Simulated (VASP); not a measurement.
# Band structure of GdRh₂Si₂ by spin

GdRh₂Si₂ in the tetragonal space group I4/mmm, with a = 3.984 Å and c = 9.850 Å. Calculated in VASP with the LDA+U functional (7 × 7 × 7 k-points). The cell of 5 atoms carries a moment of 7.24 μB. Zero is the Fermi level, the same for both spins.

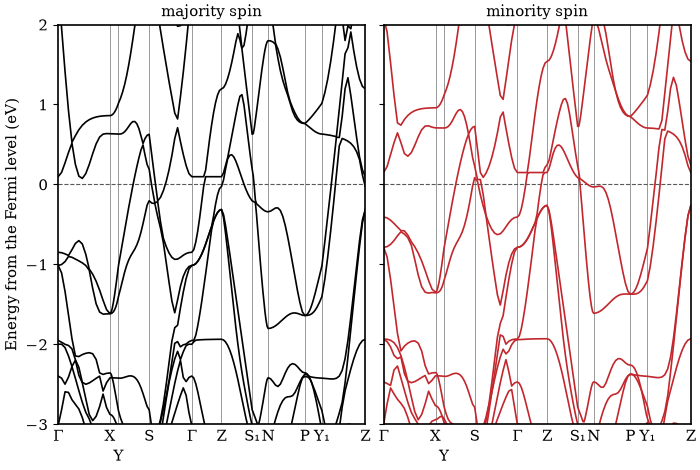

Three majority bands cross the Fermi level. Two minority bands cross the Fermi level. The bands are those of this one magnetic state; whether another order of the moments lies lower isn't tested here. The run leaves out spin–orbit coupling, which splits some of these bands by up to a few tenths of an eV.

Cost of the run (VASP, SCF and bands, LDA+U, spin-polarised, GdSi2Rh2, 5 atoms, k-mesh 7×7×7, cutoff 450 eV): 6.4 min of wall time on 4 MPI ranks of Intel Xeon Platinum 8259CL at 2.50GHz (Skylake/Cascade Lake), shared host.
